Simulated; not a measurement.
# ScHO₂: electron bands

ScHO₂, trigonal, space group R3̄m (No. 166); a = 3.178 Å and c = 13.405 Å. The plot shows bands taken from a PBEsol calculation by the program (a plane-wave cutoff of 420 eV and 9 × 9 × 9 k-points). Dots are the computed points. Zero is the top of the valence band.

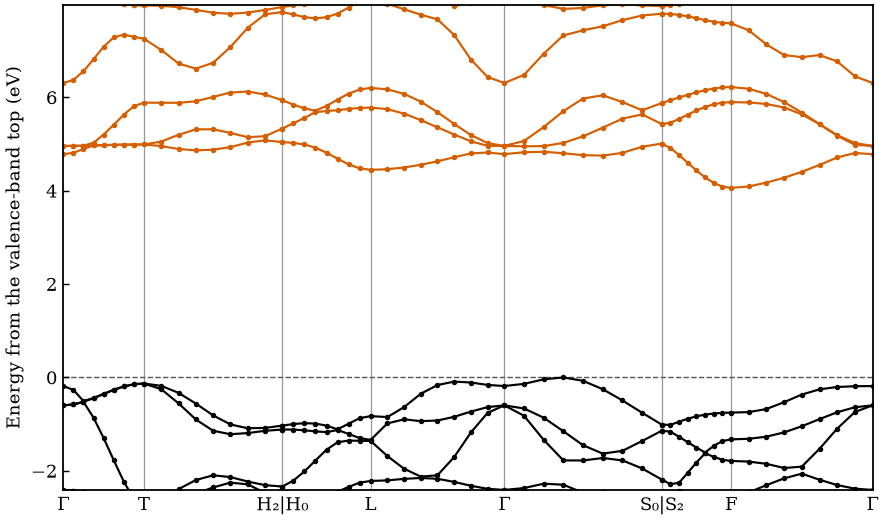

On the lines shown, the highest filled state is between Γ and S₀ (about 37 % of the way from Γ), the lowest empty one at F. That makes an indirect gap of 4.06 eV. Vertical transitions start at 4.77 eV, between Γ and F (about 50 % of the way from Γ). PBEsol as a rule gives too small a gap, so the measured one is probably larger. The structure is taken as given: this run doesn't tell whether it is the form that the compound takes at room conditions.

| point | highest filled (eV) | lowest empty (eV) | difference (eV) |
| --- | --- | --- | --- |
| Γ | −0.19 | 4.78 | 4.97 |
| T | −0.13 | 4.99 | 5.12 |
| H₂ | −1.03 | 5.04 | 6.07 |
| H₀ | −1.03 | 5.04 | 6.07 |
| L | −0.83 | 4.45 | 5.27 |
| S₀ | −1.01 | 5.01 | 6.02 |
| S₂ | −1.01 | 5.01 | 6.02 |
| F | −0.75 | 4.06 | 4.81 |

What the underlying runs cost (PBEsol+D3(BJ), ScHO2, 4 atoms, k-mesh 9×9×9, cutoff 420 eV), all on 2 threads of Arm Neoverse V1, shared host:

| run | dense mesh | wall time |
| --- | --- | --- |
| cell relaxation | – | 4 s |
| SCF, dense-mesh levels and bands, from a saved state | 15×15×15 | 6.8 s |
